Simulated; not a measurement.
# LiH: a trial structure relaxed

Aim: relax LiH from this start, structure listed in a database for this formula (Fm-3m, No. 225), and see where it ends.

Computed with an electronic-structure code (DFT PBE, scalar-relativistic, plane waves, PAW, unless a step's input says otherwise).

## 1. The starting structure

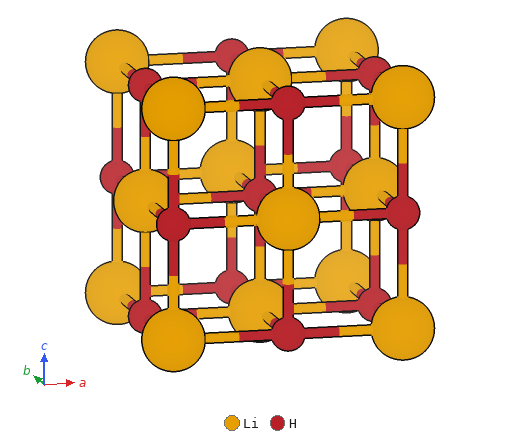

Start, viewed slightly off an axis; lithium amber, hydrogen red. Atoms on the faces are drawn again on the opposite ones. The cell drawn here is the conventional one.

Coordinates:

```
CELL_PARAMETERS angstrom
0.00000 2.00862 2.00862
2.00862 0.00000 2.00862
2.00862 2.00862 0.00000
ATOMIC_POSITIONS crystal
Li 0.00000 0.00000 0.00000
H 0.50000 0.50000 0.50000
```

## 2. Probe: one point at the start

Input file input.yaml:

```yaml
crystal:
  lattice:
    - [0.0, 2.0086193919, 2.0086193919]
    - [2.0086193919, 0.0, 2.0086193919]
    - [2.0086193919, 2.0086193919, 0.0]
  atoms:
    - { symbol: Li, position: [0.0, 0.0, 0.0] }
    - { symbol: H, position: [0.5, 0.5, 0.5] }
basis:
  ecutwfc: 420
kpoints:
  mp_grid: { grid: [8, 8, 8] }
hamiltonian:
  xc: pbe
scf:
  occupations: { method: gaussian, width: 0.1 }
  lower_state_search: "off"
output:
  forces: true
  stress: true
  eigenvalues: true
```

Started as:

```console
> dft run input.yaml --threads 1 --pin off --max-ram 2560MiB --backend cpu --events-out ev --progress --plain --runs-dir out
```

Log (excerpt; [...] marks lines left out):

```text
Warning: RAYON_NUM_THREADS=1 ignored (pool sized by the plan → 1); use --threads N
[...]
Pseudopotentials: kind: paw
Pseudopotential: Li, paw, valence charge 3, recommended cutoff 420 eV (normal), Li.paw
Pseudopotential: H, paw, valence charge 1, recommended cutoff 420 eV (normal), H.paw
Functional definition: PBE
[...]
Crystal: 2 atoms, lattice volume = 16.208 Å³
Basis set: ecut = 420 eV, 331 PW (Γ), exchange–correlation on 40×40×40 points (8 copies of the dense FFT grid, shifted against one another)
Bands: 6, of which v1, the nominal top of the filled ones, is band 2 counted from 1 (1 counted from 0)
Symmetry: 48 space group operations
Space group: Fm-3m (ITA 225), of the structure as read, at distance tolerance 2.5e-5 Å
k-points: 29 of 512
[...]
SCF iter   1: F=—  HF=-221.391480 eV  |F-HF|=—  |Δ(HF+E_count)|=         —  Δρ=9.30e-4  dr2=6.47e-5  ethr=1.77e-3  ⟨swp⟩=4.5  Hψ=1358  notcnv=0
[...]
SCF iter   6: F=-221.391547 eV  HF=-221.391547 eV  |F-HF|=2.56e-13  |Δ(HF+E_count)|=  8.64e-11  Δρ=1.02e-7  dr2=1.66e-12  ethr=2.02e-12  ⟨swp⟩=1.0  Hψ=490  notcnv=0
[...]
SCF converged after 6 iterations
Free energy (F): -221.391547 eV
[...]
E sigma→0 (E₀):  -221.391547 eV
Fermi energy:    2.196298 eV
[...]
--- Forces (eV/Å), atoms counted from 1 ---
  atom   1  Li    -0.00000000     0.00000000    -0.00000000
  atom   2  H      0.00000000    -0.00000000     0.00000000
[...]
--- Stress (GPa, compression-positive) ---
       -0.268428       0.000000      -0.000000
       -0.000000      -0.268428      -0.000000
       -0.000000       0.000000      -0.268428
  P = ⅓ Tr σ = -0.2684 GPa (-2.684 kbar)
--- Band table (eV; the first three rows and the last of 29) ---
  k-point 0: bands = ["-43.5736", "-4.7145", "16.7070", "18.5167", "18.5167", "18.5167"]
[...]
```

Wall time 0.46 s (1 thread of Arm Neoverse V1, shared host); peak memory 0.23 GiB.

The probe gives pressure -0.3 GPa, largest force 0.00 eV/Å, gap on this mesh 2.99 eV. By this gap the next run takes a mesh of 10×10×10 and a smearing of 0.02 eV.

## 3. The relaxation

input.yaml, as its differences from that of step 2:

```diff
@@ -11,3 +11,3 @@
 kpoints:
-  mp_grid: { grid: [8, 8, 8] }
+  mp_grid: { grid: [10, 10, 10] }
 hamiltonian:
@@ -15,4 +15,3 @@
 scf:
-  occupations: { method: gaussian, width: 0.1 }
-  lower_state_search: "off"
+  occupations: { method: gaussian, width: 0.02 }
 output:
@@ -21 +20,6 @@
   eigenvalues: true
+relax:
+  adjacent_minimum: "off"
+  f_tol: 0.01
+  max_steps: 80
+  cell: { stress_tol: 0.05 }
```

Started as:

```console
> dft run input.yaml --threads 1 --pin off --max-ram 2560MiB --backend cpu --events-out ev --progress --plain --runs-dir out
```

Log (excerpt; [...] marks lines left out):

```text
Warning: RAYON_NUM_THREADS=1 ignored (pool sized by the plan → 1); use --threads N
[...]
[... 4 set-up lines as earlier in the session ...]
[...]
Crystal: 2 atoms, lattice volume = 16.208 Å³
Basis set: ecut = 420 eV, 331 PW (Γ), exchange–correlation on 40×40×40 points (8 copies of the dense FFT grid, shifted against one another)
Bands: 6, of which v1, the nominal top of the filled ones, is band 2 counted from 1 (1 counted from 0)
[... 2 set-up lines as earlier in the session ...]
k-points: 47 of 1000
[...]
SCF iter   1: F=—  HF=-221.391585 eV  |F-HF|=—  |Δ(HF+E_count)|=         —  Δρ=9.37e-4  dr2=6.66e-5  ethr=1.77e-3  ⟨swp⟩=5.3  Hψ=2307  notcnv=0
[...]
  atom   2  H      0.00000000    -0.00000000    -0.00000000
[...]
--- Stress (GPa, compression-positive) ---
       -0.001499       0.000000       0.000000
        0.000000      -0.001499       0.000000
        0.000000       0.000000      -0.001499
  P = ⅓ Tr σ = -0.0015 GPa (-0.015 kbar)
--- Band table (eV; the first three rows and the last of 47) ---
  k-point 0: bands = ["-43.5259", "-4.7031", "16.8445", "18.6342", "18.6342", "18.6342"]
[...]
--- Relaxed structure (3 steps of the walk, 3 accepted, 1 SCFs on fresh bases) ---
  F+E_penalty+E_count = -221.39173845 eV   max|allowed force component| = 2.063e-30 eV/Å   (the final SCF, on the basis selected at the relaxed cell)
  cell:  # Å, volume = 16.0854 Å³
    - [-4.65711530262481e-33, 2.0035500278466305, 2.0035500278466305]
    - [2.0035500278466305, -1.4967655346630798e-33, 2.0035500278466305]
    - [2.0035500278466305, 2.0035500278466305, 1.9859759852628155e-33]
  atoms:
    - { symbol: Li, position: [-1.4981760856702418e-36, 5.306040303566637e-37, 1.5918120910266155e-36] }
    - { symbol: H, position: [0.49999999999999994, 0.49999999999999994, 0.49999999999999994] }
```

It took 2.1 s on 1 thread of Arm Neoverse V1, shared host; peak memory 0.26 GiB.

Relaxation path:

| step | E - E(step 1) (eV/cell) | largest force component (eV/Å) | pressure (GPa) | volume (Å³) |
| --- | --- | --- | --- | --- |
| 1 | 0.0000 | 0.0000 | -0.27 | 16.21 |
| 2 | -0.0002 | 0.0000 | -0.08 | 16.12 |
| 3 | -0.0002 | 0.0000 | 0.00 | 16.09 |
| 4 | -0.0001 | 0.0000 | 0.00 | 16.09 |

Step 1 is the start. Step 4 repeats the geometry before it on a plane-wave basis chosen anew for that cell, so its energy need not be comparable with the rows above.

Lengths and angles in the start's conventional setting:

|  | before | after | change |
| --- | --- | --- | --- |
| a (Å) | 4.017 | 4.007 | -0.3 % |
| b (Å) | 4.017 | 4.007 | -0.3 % |
| c (Å) | 4.017 | 4.007 | -0.3 % |
| volume (Å³/atom) | 8.10 | 8.04 | -0.8 % |
| shortest distance (Å) | 2.009 | 2.004 | -0.3 % |
| space group (0.01 Å) | Fm-3m | Fm-3m | same |

The run keeps the 48 symmetry operations of the start, so it could not have lowered the symmetry.

## 4. A further run, with the input changed

Input file input.yaml:

```yaml
crystal:
  lattice:
    - [0.0, 2.0035500278, 2.0035500278]
    - [2.0035500278, 0.0, 2.0035500278]
    - [2.0035500278, 2.0035500278, 0.0]
  atoms:
    - { symbol: Li, position: [0.0, 0.0, 0.0] }
    - { symbol: H, position: [0.5, 0.5, 0.5] }
basis:
  ecutwfc: 420
kpoints:
  mp_grid: { grid: [10, 10, 10] }
hamiltonian:
  xc: pbe
scf:
  occupations: { method: gaussian, width: 0.02 }
  max_iter: 2
output:
  forces: true
  eigenvalues: true
  stress: true
```

Started as:

```console
> dft run input.yaml --threads 1 --pin off --max-ram 2560MiB --backend cpu --events-out ev --progress --plain --runs-dir out
```

Log:

```text
Warning: RAYON_NUM_THREADS=1 ignored (pool sized by the plan → 1); use --threads N
Engine: dft, aarch64-unknown-linux-gnu
[... 4 set-up lines as earlier in the session ...]
  parameter kappa = 0.804
  parameter beta = 0.06672455060314922
  exchange = pbe_x(kappa = kappa, mu = beta*pi^2/3)
  correlation = pbe_c(beta = beta)
Crystal: 2 atoms, lattice volume = 16.085 Å³
Basis set: ecut = 420 eV, 331 PW (Γ), exchange–correlation on 40×40×40 points (8 copies of the dense FFT grid, shifted against one another)
Bands: 6, of which v1, the nominal top of the filled ones, is band 2 counted from 1 (1 counted from 0)
[... 2 set-up lines as earlier in the session ...]
k-points: 47 of 1000
Non-local potential: Li, projectors of the file, l = 0: 3, l = 1: 2, l = 2: 1
Non-local potential: H, projectors of the file, l = 0: 2, l = 1: 1
PAW form: soft (Blöchl's): semilocal exchange-correlation on the pseudo side does not see the compensation charge
PAW one-centre angular grid: Li, 110 points (default); XC on 64 Gauss nodes
PAW one-centre angular grid: H, 110 points (default); XC on 64 Gauss nodes
Initial density: superposition of atomic densities (neutral atoms: chi_scale 0, normalization atom), corrected by the library's trained network
Initial wavefunctions: pseudopotential atomic-orbital guess
Functional: x = pbe(κ = 0.804, μ = 0.2195149727645171), c = pbe(β = 0.06672455060314922)
SCF iter   1: F=—  HF=-221.391680 eV  |F-HF|=—  |Δ(HF+E_count)|=         —  Δρ=9.57e-4  dr2=6.93e-5  ethr=1.77e-3  ⟨swp⟩=2.9  Hψ=3776  notcnv=0
preconditioner: auto → none  [insulator: Δε(μ)=2.971 eV  Ē_g=14.136 eV  σ=0.020 eV  W_gap=1.00  n_scr=0 (ndim 8)  ℏωp=13.1 eV  f_vac=0.000  D(μ)=0.00/eV (n_scr^D=0)  ε∞_Penn≈1.9]
SCF iter   2: F=—  HF=-221.391714 eV  |F-HF|=—  |Δ(HF+E_count)|=   3.43e-5  Δρ=4.06e-4  dr2=1.10e-5  ethr=1.73e-6  ⟨swp⟩=1.8  Hψ=1218  notcnv=0
Error: did not converge after 2 iterations: dr2 = 1.10e-5 (threshold 1.00e-7), under the density mixer `msr1`, which `scf.mixing.algorithm: auto` chose by the deck's other keys (type `scf.mixing.algorithm: msr1` to keep it); raise `scf.max_iter`, which need not help a stalled SCF, or adjust the mixing (`scf.mixing`) or, under a smearing, its width (`scf.occupations.width`, in either direction: another width is another result); this SCF holds its density and magnetisation to the symmetry operations that it keeps, and cannot end on a state that breaks one of them: if the state sought breaks one, re-run with `crystal.symmetry.detect: false`, without `crystal.symmetry.time_reversal: true`, on a non-collinear deck whose state breaks time reversal, with `crystal.symmetry.time_reversal: false` beside it (there exact exchange or a DFT+U term alone can polarise the run; a magnetic state wants starting moments), where the deck allows it (that run may end on another state, and need not converge either); this run sums exchange and correlation on more points than the dense box has (`basis.xc_grid`), where a deck that converges on the dense box may not converge: try another level (where the key is left out runs that use forces, runs that use the stress, dielectric runs by a finite field, finite-displacement phonons, runs of phonons.displacement_patterns under a GGA or a meta-GGA, phonons by method: dfpt, dielectric runs by the response, runs on support functions, runs on PAW files under a meta-GGA or a hybrid on one, runs at kind: all_electron or under a hybrid on a GGA, runs under a text's formulas of a gradient, and runs on PAW files that evaluate rPW86 or Becke's exchange or LYP's correlation can take a finer level, which can go by the root key accuracy; a number is taken as typed), or, where it is served, `1`, the dense box, on which forces and the stress change with where the atoms sit on the grid; a lower level also moves a field's Born charges, by the response (dielectric, § Limitations, in the input reference) or by a finite field; under a meta-GGA, try another mixer (`scf.mixing.algorithm: anderson` or `broyden`); mind that the stability of the state on which such a run converges can go unchecked at the default of `scf.lower_state_search`; see `basis.xc_grid`, Limitations — the other mixer that `auto` picks from is left to try (`scf.mixing.algorithm: broyden`); it can need more iterations, either can converge an SCF that the other leaves open, and the two can end on different states; the input reference at `scf.mixing.algorithm` says more, and from which start to try it
```

Wall time 0.41 s (1 thread of Arm Neoverse V1, shared host); peak memory 0.21 GiB.

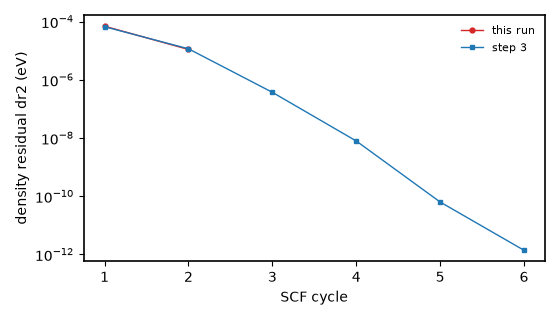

Residual by cycle in both runs.

## 5. Why it ended so

The SCF did not converge in 2 cycles. The density residual dr2 fell from 6.9e-5 to 1.1e-5 eV (threshold 1.0e-7) and was still falling. Nothing that it prints is a result.

The suspect setting: scf.max_iter is 2. The cap on SCF cycles is too low for this system: the loop was cut off before the input and output densities agreed.

What to do: delete scf.max_iter (the default then holds).

## 6. Results

Formation energies count from the elements, computed with the same settings in runs not shown here.

| quantity | value |
| --- | --- |
| cell (conventional) | a = 4.007 Å, b = 4.007 Å, c = 4.007 Å, α = 90.00°, β = 90.00°, γ = 90.00° |
| space group | Fm-3m (No. 225) |
| volume | 8.04 Å³/atom |
| gap on the mesh | 2.98 eV |
| formation energy from the elements | -0.417 eV/atom |

In words: The space group stayed Fm-3m, and from the first guess the volume went from 8.10 to 8.04 Å³/atom. With -0.42 eV/atom it lies under the elements, which doesn't yet make it stable against other compounds of them.

These are semilocal Kohn-Sham gaps, which aren't the measured quantity. Such gaps usually fall short of the measured ones.
